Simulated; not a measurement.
# Counting the atoms in a cell of KBiF₆

KBiF₆, tetragonal, space group P4₂/mcm (No. 132), a = 5.418 Å and c = 9.836 Å. The picture shows the structure after relaxing cell and atoms with PBEsol.

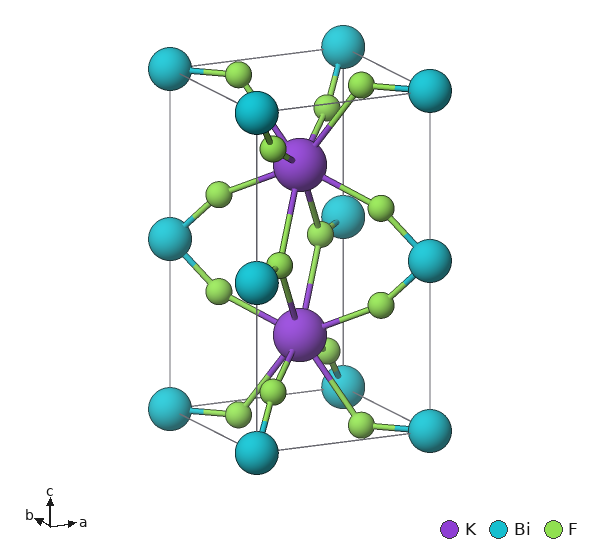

An atom on a face belongs half to this cell, one on an edge a quarter and one at a corner an eighth, since the neighbouring cells share it. That gives:

| element | place | drawn | share of each | atoms |
| --- | --- | --- | --- | --- |
| K | inside | 2 | 1 | 2 |
| Bi | at a corner | 8 | 1/8 | 1 |
| Bi | on an edge | 4 | 1/4 | 1 |
| F | on a face | 4 | 1/2 | 2 |
| F | inside | 10 | 1 | 10 |

So the cell holds 2 K, 2 Bi and 12 F, which is two formula units of KBiF₆.

Its volume is 288.77 Å³ and the atoms in it weigh 724.14 u, so the density is 724.14 × 1.6605 / 288.77 = 4.16 g/cm³.

The structure is taken as given: this run doesn't tell whether it is the form that the compound takes at room conditions.

The run (cell relaxation, PBEsol, KBiF6, 16 atoms, k-mesh 5×5×3, cutoff 420 eV) took 3 min on 1 thread of Arm Neoverse V2, shared host.
